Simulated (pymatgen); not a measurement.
# Two forms of FeAgO₂ told apart by their powder lines

FeAgO₂ is shown here in two structures: trigonal R3̄m with a = 3.039 Å and c = 18.590 Å, and hexagonal P6₃/mmc with a = 3.039 Å and c = 12.395 Å. Both X-ray powder patterns were calculated from the crystal structure from 10° to 80° for Cu Kα radiation (1.5418 Å) (kinematic theory, neutral, spherical atoms, B factors of 1.1 to 1.6 Å²). Lines under 1 % of the strongest are left out.

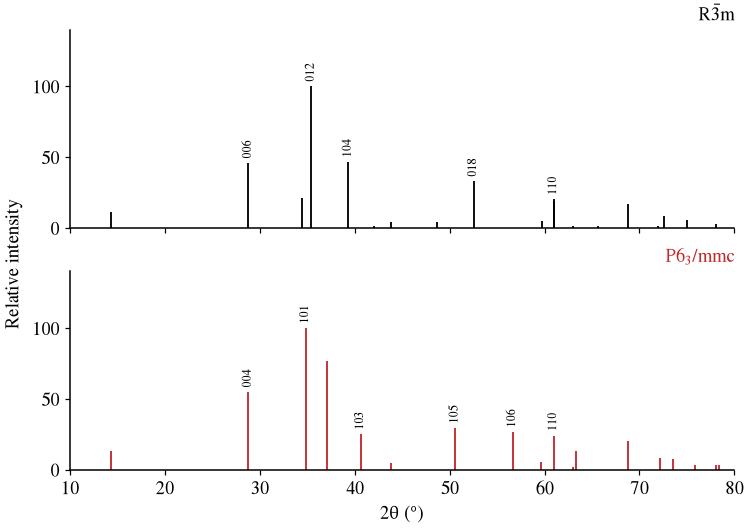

A line at 39.34° (47 %) points to R3̄m: P6₃/mmc has none within 0.6° of it. A line at 37.11° (76 %) points to P6₃/mmc: R3̄m has none within 0.6° of it. Both take about 12.4 Å³ an atom, so the density would hardly tell them apart. The simulation doesn't tell which of the two is stable.

Run times and hardware (pymatgen, X-ray powder pattern, FeAgO2): 2 runs, 2.4 to 2.5 s each, on 1 thread of Intel Xeon 6975P-C (Granite Rapids), shared host.
